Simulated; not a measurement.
Input of the run:

```
crystal:
  lattice:
    - [2.6895239995, 0.0, 0.0]
    - [-1.3447619997, 2.3291961076, 0.0]
    - [0.0, 0.0, 25.3778814273]
  atoms:
    - { symbol: Ru, position: [0.6666666667, 0.3333333333, 0.334937336] }
    - { symbol: Ru, position: [0.3333333333, 0.6666666667, 0.418709517] }
    - { symbol: Ru, position: [0.6666666667, 0.3333333333, 0.50213824] }
    - { symbol: Ru, position: [0.3333333333, 0.6666666667, 0.5831116147] }
    - { symbol: "N", position: [0.6666666667, 1.3333333333, 0.6091036933] }
basis:
  ecutwfc: 420
kpoints:
  mp_grid: { grid: [12, 12, 1] }
hamiltonian:
  xc: pbesol
scf:
  occupations: { method: gaussian, width: 0.1 }
output:
  forces: true
  stress: true
  eigenvalues: true
  write_density: true
  write_potential: true
  elf: true
  volumetric_format: npy
efield:
  axis: 3
  dipole_correction: true
  ramp_width: 0.04
```

Command:
```bash
dft run input.yaml --threads 1 --pin off --max-ram 2560MiB --backend cpu --events-out ev --progress --plain --runs-dir out
```

What does the potential across the slab give for the work function?

The work function is 4.13 eV at the right face and 5.15 eV at the left. The vacuum level is 1.02 eV higher at the left than at the right, so the slab carries a dipole along its normal; the ramp in the vacuum, at or near the edge of the plot, is the dipole correction that keeps each side flat. The outermost atoms are 7.0 Å apart, which leaves 18.4 Å of vacuum in a cell 25.4 Å high.

The electron count is odd and the run has no spin polarisation, so a magnetic state may lie lower. The atoms aren't at rest in this cell (largest force 8.4 eV/Å), so the relaxed material can differ.

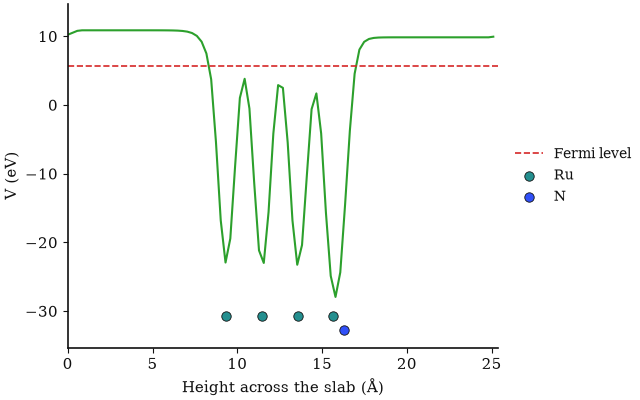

Plane-averaged electrostatic potential energy of an electron across the slab; circles at the bottom mark the heights of the atoms.

Timing: the PBEsol single point behind this (5 atoms in its input) took 14 s on one thread of AMD EPYC 7R13 (Zen 3), with a peak memory of 0.46 GiB. The host was shared, and the program was a development build.
